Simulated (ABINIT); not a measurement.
**Phonon calculation of MoRu (part 1 of 2)**

System: MoRu (P-6m2, 2 atoms in the cell).
Method: Kohn-Sham DFT of a periodic cell, PBEsol, PseudoDojo NC SR PBEsol v0.4.1 standard, no spin polarisation (ABINIT 10.8.3).

The structure derives from a Materials Project entry.

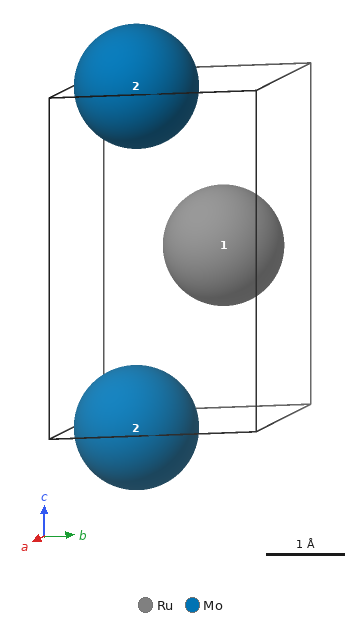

*The structure (spheres-only view of the cell of the calculation, seen slightly off an axis; atoms are numbered from 1 in the order of the input). An atom can appear more than once, as a periodic image.*

### Input
```
# Datasets
ndtset 2

# Pseudopotentials
pp_dirpath "./"
pseudos "Ru.upf, Mo.upf"

# Structure
acell 5.2485532989 5.248553299 8.4351837306
rprim
     1.0000000000     0.0000000000     0.0000000000
    -0.5000000000     0.8660254038     0.0000000000
     0.0000000000     0.0000000000     1.0000000000
ntypat 2
znucl 44 42
natom 2
typat 1 2
xred
            1/3            2/3            1/2
            2/3            1/3            0.0

# Plane-wave basis
ecut 1034.032677 eV

# k points
ngkpt 12 12 8
nshiftk 1
shiftk 0.0 0.0 0.0

# Exchange and correlation
ixc -116133

# Bands and occupations
nband 23
occopt 6
tsmear 0.00367493

# SCF cycle
nstep 80

# Output
prteig 0
prtebands 0
prtwf 0
prtden 0
prtpot 0

# Dataset 1: ground state
kptopt1 1
tolvrs1 1.0e-15
prtwf1 1
tolwfr1 1.0e-14
nbdbuf1 4
nline1 6

# Dataset 2: response at q = 0 to atomic displacements
rfphon2 1
rfatpol2 1 2
rfdir2 1 1 1
getwfk2 1
kptopt2 2
nqpt2 1
qpt2 0.0 0.0 0.0
tolvrs2 1.0e-9
```

### File mrgddb.in
```
merged_DDB
MoRu
2
runo_DS1_DDB
runo_DS2_DDB
```

### File anaddb.abi
```
ddb_filepath "merged_DDB"
output_file "anaddb.abo"
outdata_prefix "ana"
asr 1
chneut 0
dipdip 0
dieflag 0
enunit 0
eivec 1
nph1l 1
qph1l 0.0 0.0 0.0 1.0
```

Run on 4 threads of AMD EPYC (Zen 5), 16 GiB of memory available, shared host.

Command:
```bash
mpirun --bind-to none -np 4 abinit run.abi > log 2>&1
mrgddb < mrgddb.in > mrgddb.log 2>&1
anaddb anaddb.abi > anaddb.log 2>&1
```

### Output
```
.Version 10.8.3 of ABINIT
 DATASET    1 : space group P-6 m 2 (#187); Bravais hP (primitive hexag.)
================================================================================
 Values of the parameters that define the memory need for DATASET  1.
     intxc =       0    ionmov =       0      iscf =       7    lmnmax =       6
     lnmax =       6     mgfft =      48  mpssoang =       3    mqgrid =    3001
     natom =       2  nloc_mem =       1    nspden =       1   nspinor =       1
    nsppol =       1      nsym =      12    n1xccc =    2501    ntypat =       2
    occopt =       6   xclevel =       2
       mpw =        2270          nfft =       43200          nkpt =          95
================================================================================
================================================================================

 DATASET    2 : space group P-6 m 2 (#187); Bravais hP (primitive hexag.)
================================================================================
 Values of the parameters that define the memory need for DATASET  2 (RF).
     intxc =       0      iscf =       7    lmnmax =       6     lnmax =       6
     mgfft =      48  mpssoang =       3    mqgrid =    3001     natom =       2
  nloc_mem =       1    nspden =       1   nspinor =       1    nsppol =       1
      nsym =      12    n1xccc =    2501    ntypat =       2    occopt =       6
   xclevel =       2
      nfft =       43200          nkpt =         580
================================================================================
================================================================================

--------------------------------------------------------------------------------
------------- Echo of variables that govern the present computation ------------
--------------------------------------------------------------------------------
 -outvars: echo values of preprocessed input variables --------
            acell      5.2485532989E+00  5.2485532990E+00  8.4351837306E+00 Bohr
              amu      1.01070000E+02  9.59400000E+01
             ecut      3.80000000E+01 Hartree
           getwfk1          0
           getwfk2          1
                       outvar_i_n : Printing only first  50 k-points.
              ixc     -116133
           jdtset        1    2
                       outvar_i_n : Printing only first  50 k-points.
           kptopt1          1
           kptopt2          2
         kptrlatt       12    0    0      0   12    0      0    0    8
          kptrlen      6.29826396E+01
            natom           2
            nband1         23
            nband2         23
           nbdbuf1          4
           nbdbuf2          2
           ndtset           2
            ngfft          30      30      48
             nkpt1         95
             nkpt2        580
            nline1          6
            nline2          4
             nqpt1          0
             nqpt2          1
            nstep          80
             nsym          12
           ntypat           2
                       prtocc : prtvol=0, do not print more k-points.
                       prtocc : prtvol=0, do not print more k-points.
           occopt           6
        optdriver1          0
        optdriver2          1
           prtden           0
        prtebands           0
           prteig           0
            prtwf1          1
            prtwf2          0
           rfphon1          0
           rfphon2          1
            rprim      1.0000000000E+00  0.0000000000E+00  0.0000000000E+00
                      -5.0000000000E-01  8.6602540380E-01  0.0000000000E+00
                       0.0000000000E+00  0.0000000000E+00  1.0000000000E+00
          spgroup         187
           tolvrs1     1.00000000E-15
           tolvrs2     1.00000000E-09
           tolwfr1     1.00000000E-14
           tolwfr2     0.00000000E+00
           tsmear      3.67493000E-03 Hartree
            typat      1  2
                       outvars : Printing only first  50 k-points.
           xangst     -1.7639295694E-11  1.6035411791E+00  2.2318534985E+00
                       1.3887073970E+00  8.0177058954E-01  0.0000000000E+00
            xcart     -3.3333437915E-11  3.0302536601E+00  4.2175918653E+00
                       2.6242766494E+00  1.5151268300E+00  0.0000000000E+00
             xred      3.3333333333E-01  6.6666666667E-01  5.0000000000E-01
                       6.6666666667E-01  3.3333333333E-01  0.0000000000E+00
            znucl       44.00000   42.00000

================================================================================

 chkinp: Checking input parameters for consistency, jdtset=   1.

 chkinp: Checking input parameters for consistency, jdtset=   2.

================================================================================
== DATASET  1 ==================================================================

--- !DatasetInfo
iteration_state: {dtset: 1, }
dimensions: {natom: 2, nkpt: 95, mband: 23, nsppol: 1, nspinor: 1, nspden: 1, mpw: 2270, }
cutoff_energies: {ecut:  38.0, pawecutdg:  -1.0, }
electrons: {nelect:   3.00000000E+01, charge:   0.00000000E+00, occopt:   6.00000000E+00, tsmear:   3.67493000E-03, }
meta: {optdriver: 0, ionmov: 0, optcell: 0, iscf: 7, paral_kgb: 0, }
...

 Real(R)+Recip(G) space primitive vectors, cartesian coordinates (Bohr,Bohr^-1):
 R(1)=  5.2485533  0.0000000  0.0000000  G(1)=  0.1905287  0.1100018  0.0000000
 R(2)= -2.6242766  4.5453805  0.0000000  G(2)=  0.0000000  0.2200036  0.0000000
 R(3)=  0.0000000  0.0000000  8.4351837  G(3)=  0.0000000  0.0000000  0.1185511
 Unit cell volume ucvol=  2.0123541E+02 bohr^3
 Angles (23,13,12)=  9.00000000E+01  9.00000000E+01  1.20000000E+02 degrees

 getcut: wavevector=  0.0000  0.0000  0.0000  ngfft=  30  30  48
         ecut(hartree)=     38.000   => boxcut(ratio)=   2.05064

--- Pseudopotential description ------------------------------------------------
- pspini: atom type   1  psp file is ./Ru.upf
  44.00000  16.00000  180301                  znucl, zion, pspdat
12 -116133 2 -1 1584                          pspcod,pspxc,lmax,lloc,mmax
     nproj     2     2     2

- pspini: atom type   2  psp file is ./Mo.upf
  42.00000  14.00000  180301                  znucl, zion, pspdat
12 -116133 2 -1 1640                          pspcod,pspxc,lmax,lloc,mmax
     nproj     2     2     2

   1.08581326E+03                                ecore*ucvol(ha*bohr**3)
--------------------------------------------------------------------------------

================================================================================

--- !BeginCycle
iteration_state: {dtset: 1, }
solver: {iscf: 7, nstep: 80, nline: 6, wfoptalg: 0, }
tolerances: {tolwfr: 1.00E-14, tolvrs: 1.00E-15, }
...

     iter   Etot(hartree)      deltaE(h)  residm     vres2
 ETOT  1  -171.16237105750    -1.712E+02 8.663E-02 2.338E+02
 ETOT  2  -170.94416042875     2.182E-01 2.128E-05 2.516E+03
 ETOT  3  -171.13549539012    -1.913E-01 2.104E-03 1.322E+03
 ETOT  4  -171.29381875798    -1.583E-01 4.563E-04 3.092E-01
 ETOT  5  -171.29388798008    -6.922E-05 3.561E-06 1.708E-02
 ETOT  6  -171.29389118251    -3.202E-06 9.099E-08 4.984E-04
 ETOT  7  -171.29389122954    -4.703E-08 8.837E-10 1.602E-04
 ETOT  8  -171.29389124954    -2.000E-08 7.412E-11 1.741E-06
 ETOT  9  -171.29389124973    -1.948E-10 7.415E-13 2.398E-08
 ETOT 10  -171.29389124974    -2.700E-12 1.221E-14 4.652E-10
 ETOT 11  -171.29389124974    -1.080E-12 9.471E-15 1.261E-11
 ETOT 12  -171.29389124974     1.819E-12 9.999E-15 1.327E-13
 ETOT 13  -171.29389124974    -1.819E-12 9.990E-15 3.832E-15
 ETOT 14  -171.29389124974     7.105E-13 9.986E-15 1.466E-16

 At SCF step   14  max residual=  9.99E-15 < tolwfr=  1.00E-14 AND vres2   =  1.47E-16 < tolvrs=  1.00E-15 =>converged.

 Cartesian components of stress tensor (hartree/bohr^3)
  sigma(1 1)=  4.09727631E-04  sigma(3 2)=  0.00000000E+00
  sigma(2 2)=  4.09727629E-04  sigma(3 1)=  0.00000000E+00
  sigma(3 3)=  3.90626644E-04  sigma(2 1)=  2.99457281E-13

--- !ResultsGS
iteration_state: {dtset: 1, }
comment   : Summary of ground state results
lattice_vectors:
- [  5.2485533,   0.0000000,   0.0000000, ]
- [ -2.6242766,   4.5453805,   0.0000000, ]
- [  0.0000000,   0.0000000,   8.4351837, ]
lattice_lengths: [   5.24855,    5.24855,    8.43518, ]
lattice_angles: [ 90.000,  90.000, 120.000, ] # degrees, (23, 13, 12)
lattice_volume:   2.0123541E+02
convergence: {deltae:  7.105E-13, res2:  1.466E-16, residm:  9.986E-15, diffor: null, }
etotal    :  -1.71293891E+02
entropy   :   0.00000000E+00
fermie    :   6.06306153E-01
cartesian_stress_tensor: # hartree/bohr^3
- [  4.09727631E-04,   2.99457281E-13,   0.00000000E+00, ]
- [  2.99457281E-13,   4.09727629E-04,   0.00000000E+00, ]
- [  0.00000000E+00,   0.00000000E+00,   3.90626644E-04, ]
pressure_GPa:  -1.1867E+01
xred      :
- [  3.3333E-01,   6.6667E-01,   5.0000E-01, Ru]
- [  6.6667E-01,   3.3333E-01,   0.0000E+00, Mo]
cartesian_forces: # hartree/bohr
- [  2.05210470E-28,   1.18478320E-28,  -0.00000000E+00, ]
- [ -2.05210470E-28,  -1.18478320E-28,  -0.00000000E+00, ]
force_length_stats: {min:   2.36956640E-28, max:   2.36956640E-28, mean:   2.36956640E-28, }
...

 Integrated electronic density in atomic spheres:
 ------------------------------------------------
 Atom  Sphere_radius  Integrated_density
    1        2.00000         12.85827980
    2        2.00000         10.51879318
================================================================================

 ----iterations are completed or convergence reached----

 Mean square residual over all n,k,spin=   43.639E-16; max=  99.860E-16
 reduced coordinates (array xred) for    2 atoms
       0.333333333333      0.666666666667      0.500000000000
       0.666666666667      0.333333333333      0.000000000000
 rms dE/dt=  8.7941E-28; max dE/dt=  0.0000E+00; dE/dt below (all hartree)
    1      -0.000000000000      0.000000000000      0.000000000000
    2       0.000000000000      0.000000000000      0.000000000000

 cartesian coordinates (angstrom) at end:
    1     -0.00000000001764     1.60354117908622     2.23185349849252
    2      1.38870739704289     0.80177058954311     0.00000000000000

 cartesian forces (hartree/bohr) at end:
    1      0.00000000000000     0.00000000000000    -0.00000000000000
    2     -0.00000000000000    -0.00000000000000    -0.00000000000000
 frms,max,avg= 1.3680698E-28 2.0521047E-28   0.000E+00  0.000E+00  0.000E+00 h/b

 cartesian forces (eV/Angstrom) at end:
    1      0.00000000000000     0.00000000000000    -0.00000000000000
    2     -0.00000000000000    -0.00000000000000    -0.00000000000000
 frms,max,avg= 7.0348978E-27 1.0552347E-26   0.000E+00  0.000E+00  0.000E+00 e/A
 length scales=  5.248553298900  5.248553299000  8.435183730600 bohr
              =  2.777414794103  2.777414794156  4.463706996985 angstroms
 Fermi (or HOMO) energy (hartree) =   0.60631   Average Vxc (hartree)=  -0.51637
 Eigenvalues (hartree) for nkpt=  95  k points:
 kpt#   1, nband= 23, wtk=  0.00087, kpt=  0.0000  0.0000  0.0000 (reduced coord)
  -2.05591   -1.62389   -0.95355   -0.94326   -0.94326   -0.67266   -0.64743   -0.64743
   0.34225    0.41535    0.53872    0.53872    0.55470    0.59233    0.59233    0.59377
   0.59377    0.66336    0.71195    0.71195    0.99689    1.12416    1.20881
      occupation numbers for kpt#   1
   2.00000    2.00000    2.00000    2.00000    2.00000    2.00000    2.00000    2.00000
   2.00000    2.00000    2.00000    2.00000    2.00000    2.00000    2.00000    2.00002
   2.00002    0.00000    0.00000    0.00000    0.00000    0.00000    0.00000
 prteigrs : prtvol=0 or 1, do not print more k-points.

--- !EnergyTerms
iteration_state     : {dtset: 1, }
comment             : Components of total free energy in Hartree
kinetic             :  5.47429819694095E+01
hartree             :  2.42566326496189E+01
xc                  : -2.71957273288652E+01
Ewald energy        : -1.39954346871945E+02
psp_core            :  5.39573659146549E+00
local_psp           : -1.04744367010251E+02
non_local_psp       :  1.62051964918041E+01
internal            : -1.71293893508762E+02
'-kT*entropy'       :  2.25902494403777E-06
total_energy        : -1.71293891249737E+02
total_energy_eV     : -4.66114423637367E+03
band_energy         : -9.92439617524899E+00
...

 Cartesian components of stress tensor (hartree/bohr^3)
  sigma(1 1)=  4.09727631E-04  sigma(3 2)=  0.00000000E+00
  sigma(2 2)=  4.09727629E-04  sigma(3 1)=  0.00000000E+00
  sigma(3 3)=  3.90626644E-04  sigma(2 1)=  2.99457281E-13

-Cartesian components of stress tensor (GPa)         [Pressure= -1.1867E+01 GPa]
- sigma(1 1)=  1.20546031E+01  sigma(3 2)=  0.00000000E+00
- sigma(2 2)=  1.20546030E+01  sigma(3 1)=  0.00000000E+00
- sigma(3 3)=  1.14926327E+01  sigma(2 1)=  8.81033739E-09

================================================================================
== DATASET  2 ==================================================================

--- !DatasetInfo
iteration_state: {dtset: 2, }
dimensions: {natom: 2, nkpt: 580, mband: 23, nsppol: 1, nspinor: 1, nspden: 1, mpw: 2297, }
cutoff_energies: {ecut:  38.0, pawecutdg:  -1.0, }
electrons: {nelect:   3.00000000E+01, charge:   0.00000000E+00, occopt:   6.00000000E+00, tsmear:   3.67493000E-03, }
meta: {optdriver: 1, rfphon: 1, }
...
```
